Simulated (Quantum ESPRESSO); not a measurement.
# Atoms in MnIn₂S₄

MnIn₂S₄ in the cubic space group Fd3̄m; a = 10.652 Å. The picture shows the structure after relaxing cell and atoms with vdW-DF in Quantum ESPRESSO.

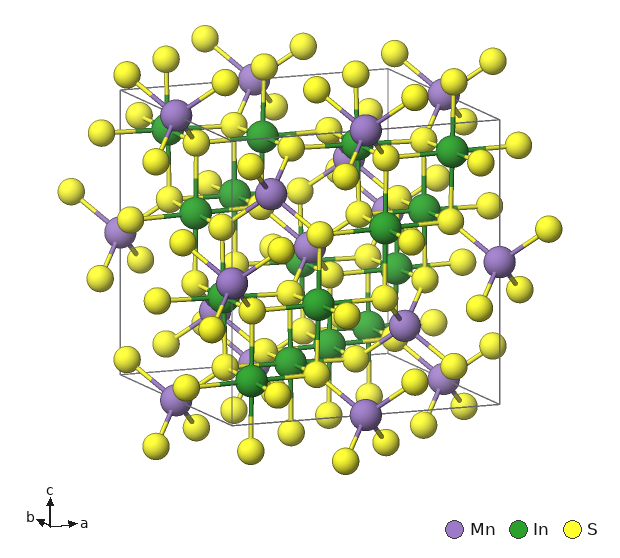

The frame is the conventional cell. Atoms beyond the cell are drawn where they complete the neighbours of those inside.

**How many S atoms surround each Mn, and how are they arranged?** Four S, at the corners of a regular tetrahedron, 2.39 Å away.

**By how many S atoms is In surrounded, and in which shape?** Six S, at the corners of an octahedron, 2.62 Å away.

**And seen from S: to which atoms is it bound?** To three In and one Mn.

Run time: 22 min on 4 MPI ranks of Arm Neoverse V2, shared host (Quantum ESPRESSO's pw.x, cell relaxation, vdW-DF-cx, spin-polarised, MnIn2S4, 14 atoms, k-mesh 4×4×4, cutoff 612.3 eV).

[This study's Quantum ESPRESSO runs used version 7.5.]
